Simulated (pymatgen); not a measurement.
# Which cubic lattice, and how large?

A cubic substance gives the powder pattern below with Co Kα radiation (1.7903 Å). The first six lines stand at 2θ = 25.14°, 41.63°, 49.25°, 51.59°, 60.33° and 66.40°. What is the lattice, and how long is the edge of its cell?

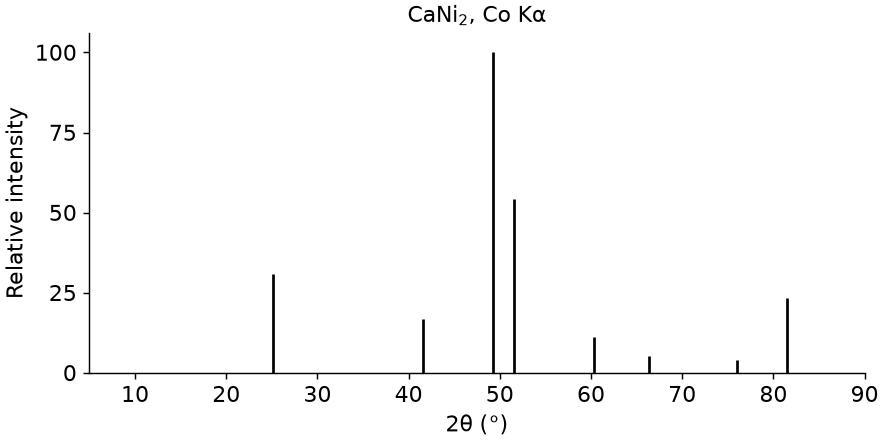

**Answer.**

For a cubic cell sin² θ = λ²(h² + k² + l²)/(4a²), so the values of sin² θ stand to each other as sums of three squares. Divided by the first they become whole only when multiplied by 3:

| 2θ (°) | sin² θ | ratio to the first | × 3 | hkl | a (Å) |
| --- | --- | --- | --- | --- | --- |
| 25.14 | 0.04736 | 1.000 | 3 | 111 | 7.124 |
| 41.63 | 0.12627 | 2.666 | 8 | 220 | 7.125 |
| 49.25 | 0.17362 | 3.666 | 11 | 311 | 7.125 |
| 51.59 | 0.18936 | 3.998 | 12 | 222 | 7.126 |
| 60.33 | 0.25250 | 5.331 | 16 | 400 | 7.126 |
| 66.40 | 0.29983 | 6.330 | 19 | 331 | 7.126 |

The sums 3, 8, 11, 12, 16, 19 belong to indices that are all even or all odd ((111), (220), (311), (222), (400), (331)), which marks a face-centred lattice. Each line then gives a = λ√(h² + k² + l²)/(2 sin θ); the mean is 7.125 Å. The pattern is a simulation for CaNi₂, whose cell in it measures 7.125 Å. Lines under 0.5 % of the strongest are left out.

Measured cost: 1.4 s on 1 thread of Arm Neoverse V2, shared host (pymatgen, X-ray powder pattern, CaNi2).
